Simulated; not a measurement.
**Single-point calculation of C**

C (slab, 14 atoms in the cell), computed with DFT LDA, scalar-relativistic, plane waves, PAW, no spin polarisation.

The structure derives from a Materials Project entry. It belongs to a series of runs on one base structure; here: clean surface. Figures and captions count atoms from 1; the log counts them from 0 in places.

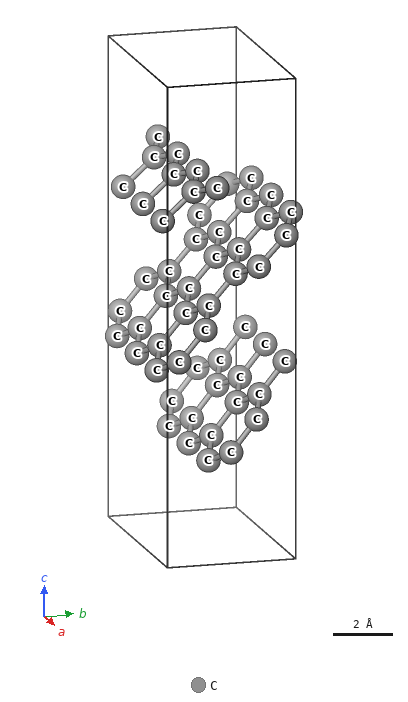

Figure 1. The input geometry (ball-and-stick view of the 3 × 1 repeat of the cell, with the vacuum cut short, seen slightly off an axis). Near neighbours in the crystal (not all of them lie inside the picture): C has 2 C at 1.38 to 1.42 Å; C has 3 C at 1.38 to 1.46 Å.

## Input file
```yaml
crystal:
  lattice:
    - [2.45656488, 0.0, 0.0]
    - [0.0, 4.53196724, 0.0]
    - [0.0, 0.0, 28.4130534568]
  atoms:
    - { symbol: C, position: [0.5, 0.39706956, 0.3167558184] }
    - { symbol: C, position: [0.0, 0.49645133, 0.3360291385] }
    - { symbol: C, position: [0.0, 0.69490985, 0.3746249889] }
    - { symbol: C, position: [0.5, 0.79429163, 0.3938983191] }
    - { symbol: C, position: [0.5, 0.99275015, 0.4324941594] }
    - { symbol: C, position: [0.0, 0.09213193, 0.4517674896] }
    - { symbol: C, position: [0.0, 0.2960899252, 0.4894122271] }
    - { symbol: C, position: [0.5, 0.3989983757, 0.5079185717] }
    - { symbol: C, position: [0.5, 0.60778435, 0.5449651497] }
    - { symbol: C, position: [0.0, 0.7121513387, 0.5631979354] }
    - { symbol: C, position: [0.0, 0.92818108, 0.5994667788] }
    - { symbol: C, position: [0.5, 1.0396978975, 0.6162584515] }
    - { symbol: C, position: [0.5, 0.2807439202, 0.6500847517] }
    - { symbol: C, position: [0.0, 0.3879476576, 0.6637449007] }
basis:
  ecutwfc: 600.0
  fft_grid_basis: typed
kpoints:
  mp_grid: { grid: [29, 16, 1] }
hamiltonian:
  xc: lda
  pseudopotentials: { kind: paw }
scf:
  occupations: { method: gaussian, width: 0.1 }
output:
  forces: true
  eigenvalues: true
  band_densities:
    - { e_range: [-2.0, -1.0] }
    - { e_range: [-1.0, -0.5] }
    - { e_range: [-0.5, -0.25] }
    - { e_range: [-0.25, 0.0] }
    - { e_range: [0.0, 0.25] }
    - { e_range: [0.25, 0.5] }
    - { e_range: [0.5, 1.0] }
    - { e_range: [1.0, 1.5] }
  band_residual_tolerance: 1.0e-05
  write_potential: true
  elf: true
  write_density: true
  volumetric_format: npy
efield:
  axis: 3
  dipole_correction: true
  ramp_width: 0.04
checkpoint:
  read: start.run
  write: ck
  compress: false
  write_wavefunctions: false
  write_every: 100000
```

Command:
```bash
dft run input.yaml --threads 2 --pin off --max-ram 4423MiB --backend cpu --events-out ev --progress --plain --runs-dir out
```

## The program's output
```
Engine: dft, aarch64-unknown-linux-gnu
Pseudopotentials: kind: paw
Pseudopotential: C, paw, valence charge 4, recommended cutoff 420 eV (normal), C.paw
Functional definition: SPW92
  exchange = slater_x
  correlation = pw_c
Crystal: 14 atoms, lattice volume = 316.325 Å³
Basis set: ecut = 600 eV, 10531 PW (Γ)
Bands: 42, of which v1, the nominal top of the filled ones, is band 28 counted from 1 (27 counted from 0)
Symmetry: 2 space group operations
Space group: Pm (ITA 6), of the structure as read, at distance tolerance 6.8e-5 Å
k-points: 135 of 464 (time reversal used)
Non-local potential: C, projectors of the file, l = 0: 2, l = 1: 2, l = 2: 1
PAW form: soft (Blöchl's): semilocal exchange-correlation on the pseudo side does not see the compensation charge
PAW frozen core: C, regenerated for the run's functional, and the local potential with it (the file was generated under x = pbe(κ = 0.804, μ = 0.2195149727645171), c = pbe(β = 0.06672455060314922))
PAW one-centre angular grid: C, 110 points (default); XC on 64 Gauss nodes
Initial density: read from a saved state, or passed on in memory by an earlier SCF of this step, an earlier step, the calling program or the single point that the run made first
Initial wavefunctions: pseudopotential atomic-orbital guess
Functional: x = slater, c = lda
iter 1 solved again at ethr=5.34e-5 eV; its pass at ethr=3.10e-3 eV (dr2=2.99e-2 eV) is discarded
SCF iter   1: F=—  HF=-3394.609966 eV  |F-HF|=—  |Δ(HF+E_count)|=         —  Δρ=1.17e-3  dr2=3.15e-2  ethr=5.34e-5  p=0.038 e·Å  D=2.17e-2 V/Å  ΔV_dip=-0.62 eV  dr2_dipole=1.25e-2  V_vac-E_F(+/−)=5.92/6.53 eV  ⟨swp⟩=4.9  Hψ=52021  notcnv=0  defer=49
efield: sawtooth ramp at fractional position 0.9800 (handed on by an earlier solve), width 0.0400; the density the first Hamiltonian is built on has a dipole p = 0.038 e·Å; the dipole correction subtracts the counter field D = 2.17e-2 V/Å, which shifts the + side's vacuum level by -0.62 eV against the − side's; the planar-averaged density in the ramp window peaks in size at 3.4e-8 e/Å³
preconditioner: auto → LDOS  [metal: Δε(μ)=0.001 eV  Ē_g=14.294 eV  σ=0.100 eV  W_gap=0.00  n_scr=44 (ndim 8)  ℏωp=15.6 eV  f_vac=0.565  D(μ)=9.80/eV (n_scr^D=54)  β→1.0]
SCF iter   2: F=—  HF=-3394.608963 eV  |F-HF|=—  |Δ(HF+E_count)|=   1.00e-3  Δρ=6.63e-4  dr2=6.94e-3  ethr=5.34e-5  p=0.038 e·Å  D=2.15e-2 V/Å  ΔV_dip=-0.61 eV  dr2_dipole=2.81e-3  V_vac-E_F(+/−)=5.91/6.52 eV  ⟨swp⟩=1.5  Hψ=6125  notcnv=0  defer=69
SCF iter   3: F=—  HF=-3394.608787 eV  |F-HF|=—  |Δ(HF+E_count)|=   1.75e-4  Δρ=4.30e-4  dr2=1.25e-3  ethr=1.24e-5  p=0.038 e·Å  D=2.16e-2 V/Å  ΔV_dip=-0.61 eV  dr2_dipole=2.49e-5  V_vac-E_F(+/−)=5.91/6.52 eV  ⟨swp⟩=1.5  Hψ=5924  notcnv=0  defer=95
SCF iter   4: F=—  HF=-3394.608739 eV  |F-HF|=—  |Δ(HF+E_count)|=   4.85e-5  Δρ=3.78e-4  dr2=7.48e-4  ethr=2.23e-6  p=0.038 e·Å  D=2.16e-2 V/Å  ΔV_dip=-0.61 eV  dr2_dipole=2.33e-5  V_vac-E_F(+/−)=5.91/6.52 eV  ⟨swp⟩=2.1  Hψ=8008  notcnv=0  defer=98
SCF iter   5: F=—  HF=-3394.608638 eV  |F-HF|=—  |Δ(HF+E_count)|=   1.01e-4  Δρ=2.13e-4  dr2=2.37e-4  ethr=1.34e-6  p=0.038 e·Å  D=2.17e-2 V/Å  ΔV_dip=-0.62 eV  dr2_dipole=1.70e-5  V_vac-E_F(+/−)=5.90/6.52 eV  ⟨swp⟩=2.6  Hψ=8561  notcnv=0  defer=98
SCF iter   6: F=—  HF=-3394.608621 eV  |F-HF|=—  |Δ(HF+E_count)|=   1.71e-5  Δρ=1.44e-4  dr2=1.04e-4  ethr=4.23e-7  p=0.038 e·Å  D=2.17e-2 V/Å  ΔV_dip=-0.62 eV  dr2_dipole=1.30e-5  V_vac-E_F(+/−)=5.90/6.52 eV  ⟨swp⟩=2.6  Hψ=8565  notcnv=0  defer=98
SCF iter   7: F=—  HF=-3394.608609 eV  |F-HF|=—  |Δ(HF+E_count)|=   1.21e-5  Δρ=6.17e-5  dr2=1.63e-5  ethr=1.86e-7  p=0.038 e·Å  D=2.17e-2 V/Å  ΔV_dip=-0.62 eV  dr2_dipole=4.95e-7  V_vac-E_F(+/−)=5.90/6.52 eV  ⟨swp⟩=2.2  Hψ=7735  notcnv=0  defer=98
SCF iter   8: F=—  HF=-3394.608429 eV  |F-HF|=—  |Δ(HF+E_count)|=   1.80e-4  Δρ=4.57e-5  dr2=1.23e-5  ethr=2.91e-8  p=0.038 e·Å  D=2.17e-2 V/Å  ΔV_dip=-0.62 eV  dr2_dipole=1.95e-6  V_vac-E_F(+/−)=5.90/6.52 eV  ⟨swp⟩=2.2  Hψ=7928  notcnv=0  defer=94
SCF iter   9: F=—  HF=-3394.608430 eV  |F-HF|=—  |Δ(HF+E_count)|=   8.13e-7  Δρ=3.38e-5  dr2=9.59e-6  ethr=2.20e-8  p=0.038 e·Å  D=2.17e-2 V/Å  ΔV_dip=-0.62 eV  dr2_dipole=3.40e-6  V_vac-E_F(+/−)=5.90/6.52 eV  ⟨swp⟩=1.0  Hψ=5333  notcnv=0  defer=94
SCF iter  10: F=—  HF=-3394.608430 eV  |F-HF|=—  |Δ(HF+E_count)|=   3.47e-7  Δρ=2.11e-5  dr2=4.46e-6  ethr=1.71e-8  p=0.038 e·Å  D=2.16e-2 V/Å  ΔV_dip=-0.61 eV  dr2_dipole=1.87e-6  V_vac-E_F(+/−)=5.90/6.51 eV  ⟨swp⟩=2.0  Hψ=6910  notcnv=0  defer=91
SCF iter  11: F=—  HF=-3394.608429 eV  |F-HF|=—  |Δ(HF+E_count)|=   1.72e-7  Δρ=1.19e-5  dr2=1.09e-6  ethr=7.97e-9  p=0.038 e·Å  D=2.16e-2 V/Å  ΔV_dip=-0.61 eV  dr2_dipole=2.73e-7  V_vac-E_F(+/−)=5.90/6.51 eV  ⟨swp⟩=2.5  Hψ=8137  notcnv=0  defer=90
SCF iter  12: F=-3394.608429 eV  HF=-3394.608429 eV  |F-HF|=2.88e-8  |Δ(HF+E_count)|=   1.06e-7  Δρ=3.94e-6  dr2=6.78e-8  ethr=1.79e-10  p=0.038 e·Å  D=2.16e-2 V/Å  ΔV_dip=-0.61 eV  dr2_dipole=1.09e-8  V_vac-E_F(+/−)=5.90/6.51 eV  ⟨swp⟩=33.3  Hψ=65023  notcnv=0
SCF 1 converged in 12 iterations: F = -3394.608429 eV  dr2 = 6.78e-8
  greatest PAW one-centre occupation: 0.698 electrons in one spin orbital (limit 2), on the C atom at site 13 (counted from 0), in its partial waves of l = 0
```

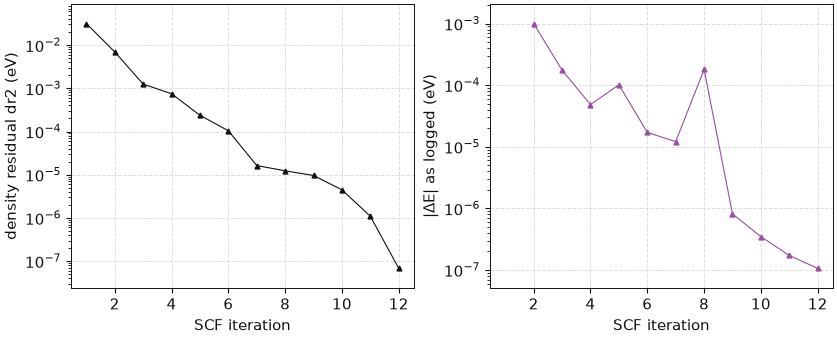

Figure 2. Convergence of the self-consistent field: density residual dr2 and size of the energy change against the SCF iteration. The residual falls at every step.

```
WARN: The output density's exchange-correlation potential varies sharply where the density is thin. Do not read a vacuum level from v_tot or v_xc, or from such a field of the output density. On a cell that repeats whose density bears no net charge and no dipole along the vacuum's axis use v_es (v_loc + v_h of the components); under efield.dipole_correction with no amplitude use v_es + v_field, which holds any external_charges[].barrier, or the levels of the report's work_function block, which leave it out; under a non-zero efield.amplitude the vacuum is tilted and has no level; on a cell that repeats and bears such a dipole with no correction it is tilted too, and efield.dipole_correction with no amplitude gives each side of its ramp a level where efield: is served; in a cell that repeats whose density bears a net charge (total_charge, or a fill off its count) it is curved and has none; of a slab under crystal.periodic whose density bears no net charge use v_es, which has a level on each side, short of where the two are joined; of another it falls or rises all the way out and has none; of a slab beside external_charges read slab_vacuum_level instead, which it has where they leave it neutral. The grid or the basis barely resolves most such structure, and the values can differ between equally converged runs; as a rule a tighter scf.convergence.dr2_threshold does not remove it. Where the density itself ripples (under the LDA too) a higher basis.ecutwfc lessens it. The files hold the spikes' plane waves up to the density's cutoff. Files: v_tot_of_output_density and the like, and their columns of v_z.tsv (output.write_potential); v_xc_of_output_density and the like, and their columns of v_comp_z.tsv (output.write_potential_components). Measured: with its Gaussian average of σ = 0.25 Å subtracted twice, the exchange-correlation potential is over 0.1 eV at 136 of the grid points where the equally averaged density (valence and model cores) is under 1e-3 e/Å³, and 0.240 eV at the most among them, at an averaged density of 8.8e-6 e/Å³. The input density's (outcome.potential() and, of a run that writes arrays, v_tot and v_xc) is over 0.1 eV, so measured, at 275 points of its own thin density, 0.246 eV at the most. See output.write_potential in the manual, Limitations
SCF converged after 12 iterations
Free energy (F): -3394.608429 eV
Harris-Foulkes:  -3394.608429 eV  (|F-HF|=2.88e-8)
Internal energy: -3394.560518 eV  (E = F + TS)
E sigma→0 (E₀):  -3394.584474 eV
Entropy (-TS):   -0.047911 eV (-3.422 meV/atom)
Fermi energy:    -1.235537 eV
Dipole field:    D = 0.021501 V/Å  (p = 0.037587 e·Å, saw-weighted, corrected)
Work function:   Φ+ = 5.9015 eV   Φ− = 6.5124 eV
Levels:          The Fermi level and band energies are counted from a zero that moves with the ramp; work functions are not
--- Per-component energies (eV) ---
  E_band       = -553.756833
  E_kinetic    = 1264.488382
  E_local      = -47433.096844  (includes V_loc(G=0)·N_el)
  E_nonlocal   = 400.885740
  E_hartree    = 23070.850194
  E_xc         = -661.183746
  E_vxc        = -821.681942  (∫ρ·V_xc dr)
  E_paw        = -1285.593129  (= ΣΔE_a)
  E_vpaw       = -106.185811  (= ΣTr[D̂ρ^β])
  E_aug_tail   = 0.000023  (compensation charges beyond the density's cutoff)
  E_efield     = 0.000404  (sawtooth field / dipole correction)
  E_vefield    = 0.145917  (∫n·V_field dr)
  E_ewald      = 21248.208803
  E_core_change = 0.879655  (= ΣΔE_core)
  E_smearing   = -0.047911  (= −TS)
  E_closure    = 0.000000  (closes the sum)
  Σ components = -3394.608429   (vs F -3394.608429, Δ=0.00e0)
--- Forces (eV/Å), atoms counted from 1 ---
  atom   1  C      0.00000000     1.31326897     1.79256476
  atom   2  C     -0.00000000    -1.75455421    -2.18932453
  atom   3  C      0.00000000     0.64673841     0.74764238
  atom   4  C     -0.00000000    -0.16496712    -0.19499533
  atom   5  C      0.00000000     0.05208211     0.13509238
  atom   6  C     -0.00000000    -0.10128609    -0.30229192
  atom   7  C      0.00000000     0.00859458     0.01265147
  atom   8  C     -0.00000000    -0.00774570    -0.01501651
  atom   9  C      0.00000000     0.00916317     0.02861597
  atom  10  C     -0.00000000    -0.01614803    -0.00602726
  atom  11  C      0.00000000     0.06091265     0.04096120
  atom  12  C     -0.00000000    -0.04258003    -0.04652070
  atom  13  C      0.00000000     0.14509294     0.10093091
  atom  14  C     -0.00000000    -0.14856588    -0.10448583
  max |Σ_I F_I| component: 2.03e-4 eV/Å
--- Band table (eV; the first three rows and the last of 135) ---
  k-point 0: bands = ["-20.6439", "-20.1705", "-19.5118", "-18.6521", "-17.6402", "-16.5120", "-15.4171", "-13.3750", "-11.7292", "-9.9617", "-8.1764", "-8.0391", "-7.9242", "-7.6876", "-7.6856", "-7.2977", "-7.2373", "-6.7968", "-6.3667", "-6.3123", "-6.1610", "-5.4583", "-5.1910", "-4.8129", "-4.8036", "-4.2599", "-4.1187", "-1.2463", "-1.1677", "1.0879", "2.7897", "3.0887", "4.1129", "4.4618", "4.5971", "5.0473", "5.0881", "6.0296", "6.1480", "6.1841", "6.2395", "6.5423"]
  k-point 1: bands = ["-20.6355", "-20.1655", "-19.5116", "-18.6576", "-17.6490", "-16.5192", "-15.4200", "-13.3732", "-11.7253", "-9.9576", "-8.3501", "-8.1178", "-7.8625", "-7.6836", "-7.6050", "-7.2968", "-7.1728", "-6.7970", "-6.3361", "-6.2987", "-6.1621", "-5.4594", "-5.1609", "-4.8135", "-4.8043", "-4.2603", "-4.0990", "-1.2439", "-1.1641", "1.0961", "2.7659", "3.1464", "4.1308", "4.3826", "4.6714", "5.0639", "5.1710", "5.8973", "6.0592", "6.2088", "6.4685", "6.5515"]
  k-point 2: bands = ["-20.6112", "-20.1512", "-19.5114", "-18.6736", "-17.6737", "-16.5393", "-15.4286", "-13.3686", "-11.7144", "-9.9459", "-8.6517", "-8.1457", "-7.9958", "-7.6778", "-7.4474", "-7.2944", "-6.9959", "-6.7978", "-6.3196", "-6.1853", "-6.1653", "-5.4627", "-5.0741", "-4.8144", "-4.8063", "-4.2616", "-4.0417", "-1.2369", "-1.1545", "1.1175", "2.7234", "3.2706", "4.1982", "4.3270", "4.7233", "5.1039", "5.3527", "5.7686", "6.1234", "6.2345", "6.5529", "6.6727"]
  k-point 134: bands = ["-16.4074", "-16.0906", "-15.8563", "-15.6645", "-15.5651", "-15.2637", "-14.6036", "-14.1467", "-13.8581", "-13.3514", "-12.8955", "-12.3778", "-12.0013", "-11.4997", "-9.7649", "-9.3294", "-8.6757", "-8.3710", "-7.8689", "-7.7554", "-4.8230", "-4.2051", "-4.1588", "-3.6278", "-3.4662", "-3.2070", "-1.6916", "-1.4938", "-0.7619", "-0.4658", "1.0638", "1.1319", "1.3296", "1.5270", "1.7673", "2.1271", "7.0212", "7.1481", "8.0863", "8.3799", "9.3463", "9.5858"]
--- Band densities, each state counted as filled ---
  window                                       electrons  max residual (eV)  cut levels
  e_range: [-2, -1]                             1.568966             3.4e-9           0
  e_range: [-1, -0.5]                           0.198276             1.5e-9           0
  e_range: [-0.5, -0.25]                        0.931034             3.5e-9           0
  e_range: [-0.25, 0]                           1.607759             6.1e-9           0
  e_range: [0, 0.25]                            1.737069             2.5e-7           0
  e_range: [0.25, 0.5]                          0.456897             3.2e-6           0
  e_range: [0.5, 1]                             0.681034             3.4e-6           0
  e_range: [1, 1.5]                             0.568966             3.3e-6           0
```

## File band_densities.tsv
```
# window	n_electrons	max_residual_ev	n_cut_levels
# fermi_ev = -1.235537
# range_zeros_ev = -1.235537
# range_zeros_ev: from where a range's energies are measured, in spin up and in spin down where the run solves two channels
e_range_-2_-1	1.568966	3.436e-9	0
e_range_-1_-0.5	0.198276	1.528e-9	0
e_range_-0.5_-0.25	0.931034	3.535e-9	0
e_range_-0.25_0	1.607759	6.105e-9	0
e_range_0_0.25	1.737069	2.519e-7	0
e_range_0.25_0.5	0.456897	3.167e-6	0
e_range_0.5_1	0.681034	3.411e-6	0
e_range_1_1.5	0.568966	3.272e-6	0
```

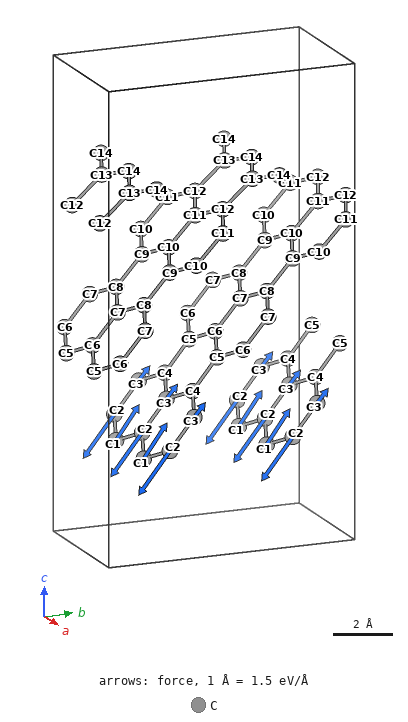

Figure 3. Forces on the atoms as blue arrows (ball-and-stick view of the 2 × 2 repeat of the cell, with the vacuum cut short, seen slightly off an axis; atoms are numbered from 1 in the order of the input); the smallest are left out. The largest act on C2 (2.81 eV/Å); C1 (2.22 eV/Å); C3 (0.99 eV/Å). The geometry is not a stationary point of this energy.

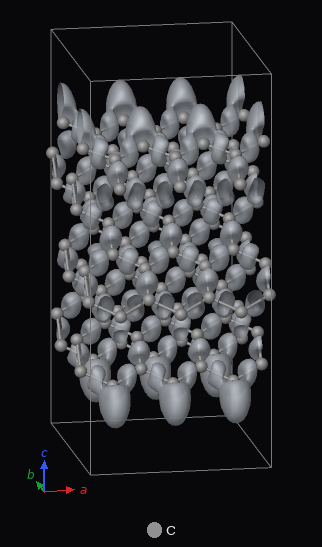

Figure 4. Isosurface of the electron localisation function at 0.75 (grey), seen slightly off an axis. Only the valence region is drawn (cores and ρ < 0.01 e/Å³ removed). Sticks mark near contacts. Counts are for one cell; the picture repeats the cell along the surface. Along the contacts the grid gives the following. C–C (1.38 Å): the ELF peaks at about 0.95 between the atoms, which marks a covalent bond. C–C (1.42 Å): the ELF peaks at about 0.95 between the atoms (localised, shared-pair bonding). The fields are those of the smooth PAW valence density.

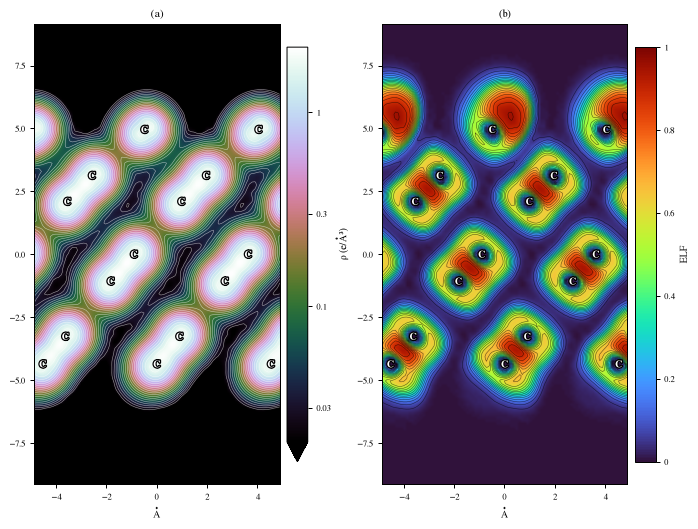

Figure 5. (a) valence pseudo-density; (b) ELF on the (100) plane of the calculation cell, a cut from vacuum to vacuum. The section cuts through C sites. C–C (1.42 Å): ρ at the midpoint is about 2 e/Å³; the ELF peaks at about 0.95 between the atoms, as expected for localised, shared-pair bonding. The density dies away to nearly zero in the vacuum.

## Results in brief

| quantity | value |
| --- | --- |
| outcome | converged |
| electrons treated | 56 |
| free energy | −3394.6084 eV |
| work function, top face | 5.90 eV |
| work function, bottom face | 6.51 eV |
| Fermi energy | −1.236 eV |
| gap on the k-point mesh | none (metallic) |
| work function (upper face) | 5.90 eV |
| largest force (length of the vector) | 2.806 eV/Å |
| hardware | 2 threads of Arm Neoverse V1, 24 GiB of memory available, shared host |
| wall time | 5.1 min (CPU time 10 min) |
| peak memory | 2.1 GiB |

## Notes

Notes on the run: the exchange-correlation potential is rough where the density is thin.
